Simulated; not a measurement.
**Run report: BH₅S, nudged elastic band**

- system: BH₅S
- method: RKS PBE0-D4/def2-SVP

Figures and captions count atoms from 1; the log counts them from 0 in places.

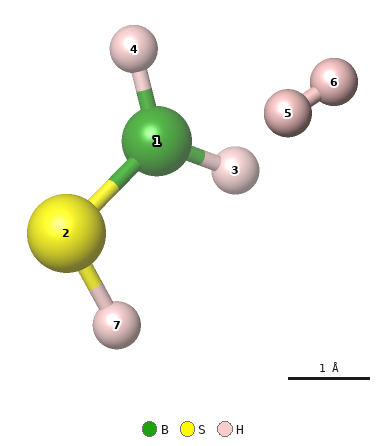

*The structure as given in the input (ball-and-stick view, seen at a tilt; atoms are numbered from 1 in the order of the input).*

Bond lengths as drawn: B–H 1.19 Å, B–S 1.77 Å, H–H 0.75 Å and H–S 1.34 Å.

**Summary**

- outcome: converged
- highest image above the start: 0.747 eV
- highest image above the end: 0.625 eV
- dipole moment (one image of the band): 1.84 D
- hardware: 2 threads of Arm Neoverse V1, 23 GiB of memory available, shared host
- wall time: 76 s (CPU time 2.3 min)
- peak memory: 0.34 GiB

**The input**
```yaml
crystal:
  periodic: [false, false, false]
  atoms:
    - {symbol: B, position_ang: [0.100098, -0.161750, -0.914767]}
    - {symbol: S, position_ang: [1.058470, 1.298993, -0.658810]}
    - {symbol: H, position_ang: [-1.084663, -0.116773, -1.018935]}
    - {symbol: H, position_ang: [0.714497, -1.180575, -0.979824]}
    - {symbol: H, position_ang: [-0.175659, -0.748582, 2.123574]}
    - {symbol: H, position_ang: [-0.679998, -1.298098, 2.089797]}
    - {symbol: H, position_ang: [0.067154, 2.206885, -0.641035]}
basis:
  gaussian: {orbitals: def2-SVP}
hamiltonian: {xc: pbe0, dispersion: d4}
neb:
  images: 5
  climbing: true
  max_iterations: 40
  initial_path: idpp
  final_atoms:
    - {symbol: B, position_ang: [-0.345679, -0.749565, -0.236240]}
    - {symbol: S, position_ang: [0.667537, 0.945594, -0.194646]}
    - {symbol: H, position_ang: [-1.053709, -0.554583, -1.194631]}
    - {symbol: H, position_ang: [0.549265, -1.532234, -0.446689]}
    - {symbol: H, position_ang: [1.313613, 0.901850, 0.985441]}
    - {symbol: H, position_ang: [-0.902712, -0.851287, 0.824654]}
    - {symbol: H, position_ang: [-0.228415, 1.840328, 0.262110]}
```

Run as:
```bash
dft run in.yaml --threads 2 --pin off --events-out ev --progress --plain --max-ram 4352MiB
```

**The program's output**
```
Functional definition: PBE0
  name "PBE0"
  cite "Adamo & Barone, J. Chem. Phys. 110, 6158 (1999) doi:10.1063/1.478522"
  cite "Perdew, Burke & Ernzerhof, Phys. Rev. Lett. 77, 3865 (1996) doi:10.1103/PhysRevLett.77.3865"
  parent pbe
  parameter a = 0.25
  parameter kappa = 0.804
  parameter beta = 0.06672455060314922
  exchange = (1 - a)*pbe_x(kappa = kappa, mu = beta*pi^2/3) + a*exact_x
  correlation = pbe_c(beta = beta)
604 factors; integrals over basis functions are off by at most 4.6e-4 eV
mean field evaluation 1: about -11582.5491 eV, gradient 1.7e1 eV
mean field evaluation 2: about -11582.5797 eV, gradient 1.8e1 eV
mean field evaluation 4: about -11583.6723 eV, gradient 5.7e-1 eV
mean field evaluation 8: about -11583.6713 eV, gradient 5.7e-3 eV
mean field -11583.67133135 eV, -425.6920697325 hartree, gradient 1.6e-5 eV, S^2 0.000000; 0 other end points of the search recorded, 0 dependent functions left out
the calculation of the forces begins
reference -11583.67135397 eV, -425.6920705638 hartree; 13, 13 occupied and 44, 44 virtual orbitals, 604 factors
605 factors; integrals over basis functions are off by at most 1.0e-3 eV
mean field evaluation 16: about -11583.5359 eV, gradient 1.4e0 eV
mean field -11583.54134421 eV, -425.6872927933 hartree, gradient 1.9e-5 eV, S^2 0.000000; 0 other end points of the search recorded, 0 dependent functions left out
[... from here on the field's lines of each further geometry are left out, up to the last ...]
WARN: NEB end point (image 0): max|allowed force component| = 3.916e-1 eV/Å (the criterion of neb.relax_end_points is 1.000e-2). That is over neb.f_tol: it is no minimum, so the barrier can be far off. Relax it first
WARN: NEB end point (image 6): max|allowed force component| = 2.454e-1 eV/Å (the criterion of neb.relax_end_points is 1.000e-2). That is over neb.f_tol: it is no minimum, so the barrier can be far off. Relax it first
NEB iter   1: max|band force component| = 3.584e0 eV/Å  barrier→ = 4.9224 eV  barrier← = 4.8008 eV  Δτ_max = 0.2000 Å  (162 SCF iters)
NEB iter   2: max|band force component| = 2.925e0 eV/Å  barrier→ = 3.7351 eV  barrier← = 3.6136 eV  Δτ_max = 0.2000 Å  (135 SCF iters)
NEB iter   3: max|band force component| = 1.226e1 eV/Å  barrier→ = 2.5947 eV  barrier← = 2.4731 eV  Δτ_max = 0.1014 Å  (131 SCF iters)
NEB iter   4: max|band force component| = 2.593e0 eV/Å  barrier→ = 2.0844 eV  barrier← = 1.9629 eV  Δτ_max = 0.2000 Å  (120 SCF iters)
NEB iter   5: max|band force component| = 1.998e0 eV/Å  barrier→ = 1.2655 eV  barrier← = 1.1440 eV  Δτ_max = 0.2000 Å  (118 SCF iters)
NEB iter   6: max|band force component| = 9.277e-1 eV/Å  barrier→ = 0.7878 eV  barrier← = 0.6662 eV  Δτ_max = 0.2000 Å  (116 SCF iters)
NEB iter   7: max|band force component| = 2.292e0 eV/Å  barrier→ = 0.7272 eV  barrier← = 0.6057 eV  Δτ_max = 0.1001 Å  (117 SCF iters)
NEB iter   8: max|band force component| = 5.164e-1 eV/Å  barrier→ = 0.6698 eV  barrier← = 0.5482 eV  Δτ_max = 0.0468 Å  (114 SCF iters)
NEB iter   9: max|band force component| = 5.046e-1 eV/Å  barrier→ = 0.6363 eV  barrier← = 0.5147 eV  CI = image 4  Δτ_max = 0.2000 Å  (107 SCF iters)
NEB iter  10: max|band force component| = 3.294e-1 eV/Å  barrier→ = 0.7073 eV  barrier← = 0.5857 eV  CI = image 4  Δτ_max = 0.2000 Å  (114 SCF iters)
NEB iter  11: max|band force component| = 6.776e-1 eV/Å  barrier→ = 0.7811 eV  barrier← = 0.6596 eV  CI = image 4  Δτ_max = 0.0956 Å  (109 SCF iters)
NEB iter  12: max|band force component| = 2.616e-1 eV/Å  barrier→ = 0.7518 eV  barrier← = 0.6303 eV  CI = image 4  Δτ_max = 0.0224 Å  (111 SCF iters)
NEB iter  13: max|band force component| = 6.647e-2 eV/Å  barrier→ = 0.7475 eV  barrier← = 0.6259 eV  CI = image 4  Δτ_max = 0.0346 Å  (103 SCF iters)
NEB iter  14: max|band force component| = 5.786e-2 eV/Å  barrier→ = 0.7473 eV  barrier← = 0.6257 eV  CI = image 4  Δτ_max = 0.0286 Å  (104 SCF iters)
the calculation of the forces begins
reference -11583.21210855 eV, -425.6751936061 hartree; 13, 13 occupied and 44, 44 virtual orbitals, 605 factors
these checks for a lower state are left out or cut short: stability, starts, cluster_reference, orbital_swaps, neighbouring_geometries, increment
605 factors; integrals over basis functions are off by at most 1.7e-3 eV
mean field -11582.98372050 eV, -425.6668005000 hartree, gradient 1.7e-6 eV, S^2 0.000000; 0 other end points of the search recorded, 0 dependent functions left out
the calculation of the forces begins
reference -11582.98374212 eV, -425.6668012946 hartree; 13, 13 occupied and 44, 44 virtual orbitals, 605 factors
NEB iter  15: max|band force component| = 3.474e-2 eV/Å  barrier→ = 0.7469 eV  barrier← = 0.6254 eV  CI = image 4  Δτ_max = 0.0000 Å  (1122 SCF iters)
```

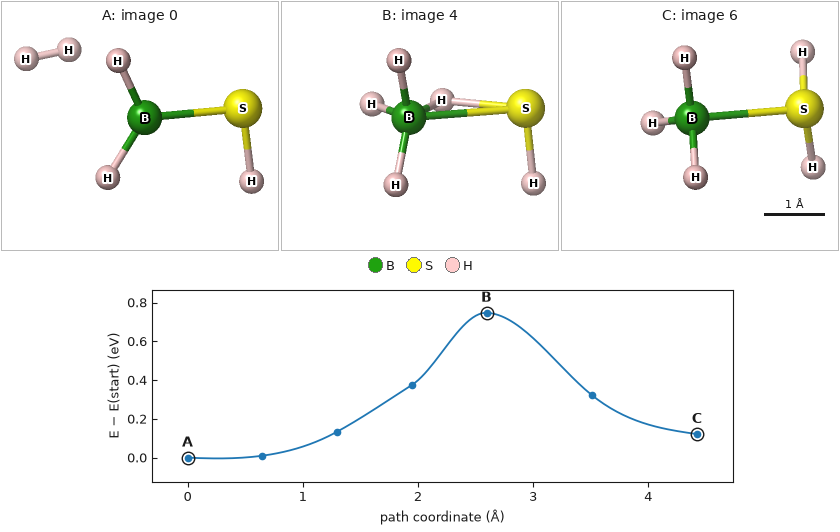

*Images of the last band (counted from 0; ball-and-stick, seen at a tilt) above the energy along the path; the line is a cubic interpolation that uses the forces.*

The highest image is number 4, 0.747 eV above the start and 0.625 eV above the end (the climbing image); the end lies 0.122 eV above the start. The path is 4.42 Å long. The band converged in 15 iterations. The end points carry forces over 0.1 eV/Å, so they aren't fully relaxed minima and the barriers are approximate.

```
Total energy: -11582.98804045 eV, -425.6669592552 hartree
Atom 0 at    -0.168507    -0.615008    -0.224804 Å, force    -0.043833    -0.015535     0.003700 eV/Å
Atom 1 at     0.958577     1.108080    -0.176805 Å, force     0.007506    -0.004098     0.005163 eV/Å
Atom 2 at    -1.212217    -0.388419    -0.782176 Å, force     0.014613    -0.002819     0.001754 eV/Å
Atom 3 at     0.605923    -1.464550    -0.587484 Å, force     0.011199     0.010605     0.004443 eV/Å
Atom 4 at     0.275441     0.181946     0.869708 Å, force     0.011251     0.011014    -0.017416 eV/Å
Atom 5 at    -0.390473    -0.804708     1.014792 Å, force     0.000369    -0.003881    -0.002704 eV/Å
Atom 6 at    -0.068845     1.982760    -0.113232 Å, force    -0.001105     0.004714     0.005059 eV/Å
Dipole moment:    -0.066565     0.313222     0.208862 e Å
```

**The last band as extended XYZ (Å, eV, eV/Å)**
```
7
Properties=species:S:1:pos:R:3:forces:R:3 image=0 energy=-11583.73494
B     0.1001   -0.1618   -0.9148    0.0937   0.1561   0.0306
S     1.0585    1.2990   -0.6588    0.2174  -0.0507   0.0194
H    -1.0847   -0.1168   -1.0189   -0.3306   0.0129  -0.0315
H     0.7145   -1.1806   -0.9798    0.1696  -0.2659  -0.0198
H    -0.1757   -0.7486    2.1236    0.3574   0.3916   0.0228
H    -0.6800   -1.2981    2.0898   -0.3550  -0.3872  -0.0246
H     0.0672    2.2069   -0.6410   -0.1526   0.1432   0.0030
7
Properties=species:S:1:pos:R:3:forces:R:3 image=1 energy=-11583.72499
B     0.0377   -0.2789   -0.7657    0.0043   0.0071  -0.0149
S     0.9825    1.2195   -0.6789    0.0012   0.0053  -0.0158
H    -1.1654   -0.2658   -0.7861    0.0024   0.0075  -0.0183
H     0.6767   -1.2980   -0.8230    0.0035   0.0071  -0.0241
H    -0.0335   -0.4289    1.8305   -0.0043  -0.0162   0.0432
H    -0.4639   -1.0564    1.8417   -0.0087  -0.0167   0.0475
H    -0.0342    2.1086   -0.6185    0.0017   0.0059  -0.0176
7
Properties=species:S:1:pos:R:3:forces:R:3 image=2 energy=-11583.60137
B     0.0026   -0.3410   -0.5814    0.0221   0.0424  -0.1267
S     0.9389    1.1841   -0.6254    0.0034   0.0136  -0.0531
H    -1.2003   -0.3483   -0.6289    0.0108   0.0355  -0.0191
H     0.6469   -1.3569   -0.6504    0.0159   0.0307  -0.0676
H     0.0490   -0.2692    1.4882   -0.0291  -0.0822   0.1826
H    -0.3494   -0.9212    1.4919   -0.0248  -0.0594   0.1674
H    -0.0880    2.0526   -0.4940    0.0016   0.0193  -0.0834
7
Properties=species:S:1:pos:R:3:forces:R:3 image=3 energy=-11583.36050
B    -0.0341   -0.4141   -0.3388    0.0813   0.1483  -0.0966
S     0.9344    1.1736   -0.4759    0.0101   0.0268  -0.1518
H    -1.2082   -0.4128   -0.6231    0.0193   0.0166   0.0660
H     0.6308   -1.4014   -0.5459    0.0068   0.0451   0.0119
H     0.0916   -0.1340    1.1293   -0.1414  -0.2417   0.1833
H    -0.3154   -0.8333    1.1399    0.0058  -0.0276   0.0628
H    -0.0992    2.0220   -0.2855    0.0182   0.0326  -0.0755
7
Properties=species:S:1:pos:R:3:forces:R:3 image=4 energy=-11582.98802
B    -0.1685   -0.6150   -0.2248   -0.0438  -0.0155   0.0037
S     0.9586    1.1081   -0.1768    0.0075  -0.0041   0.0052
H    -1.2122   -0.3884   -0.7822    0.0146  -0.0028   0.0018
H     0.6059   -1.4646   -0.5875    0.0112   0.0106   0.0044
H     0.2754    0.1819    0.8697    0.0113   0.0110  -0.0174
H    -0.3905   -0.8047    1.0148    0.0004  -0.0039  -0.0027
H    -0.0688    1.9828   -0.1132   -0.0011   0.0047   0.0051
7
Properties=species:S:1:pos:R:3:forces:R:3 image=5 energy=-11583.41185
B    -0.3068   -0.7410   -0.2550   -0.1120  -0.1109  -0.0295
S     0.8666    0.9442   -0.1240   -0.0739  -0.0841   0.0185
H    -1.2342   -0.4205   -0.9665    0.0111  -0.0547  -0.1219
H     0.5034   -1.5270   -0.7037   -0.0321  -0.0274  -0.0720
H     0.7907    0.7097    1.1954    0.3477   0.3771   0.2355
H    -0.5768   -0.9102    0.9197   -0.1155  -0.0804  -0.0633
H    -0.0429    1.9450   -0.0660   -0.0253  -0.0196   0.0327
7
Properties=species:S:1:pos:R:3:forces:R:3 image=6 energy=-11583.61340
B    -0.3669   -0.7264   -0.2736    0.0425   0.0455  -0.0244
S     0.7029    0.9290   -0.1432    0.0989  -0.0126  -0.2271
H    -1.0505   -0.4667   -1.2343   -0.1517   0.0407  -0.2003
H     0.5043   -1.5304   -0.5024    0.1732  -0.1799  -0.0474
H     1.3259    0.8132    1.0444    0.1119  -0.0109   0.1846
H    -0.9460   -0.8530    0.7727   -0.1425  -0.0386   0.2454
H    -0.1699    1.8346    0.3364   -0.1324   0.1559   0.0693
```

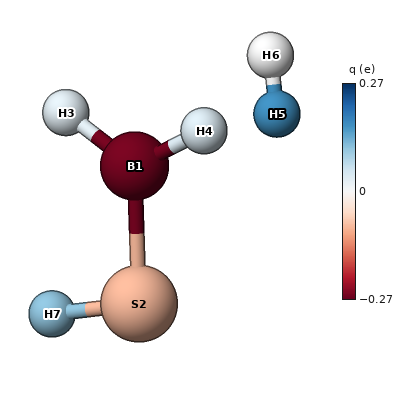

*Mulliken charges, as the colour of each atom (ball-and-stick view, seen at a tilt; atoms are numbered from 1 in the order of the input).*

By element: B −0.26, S −0.09 and H 0.00 to +0.16 e.
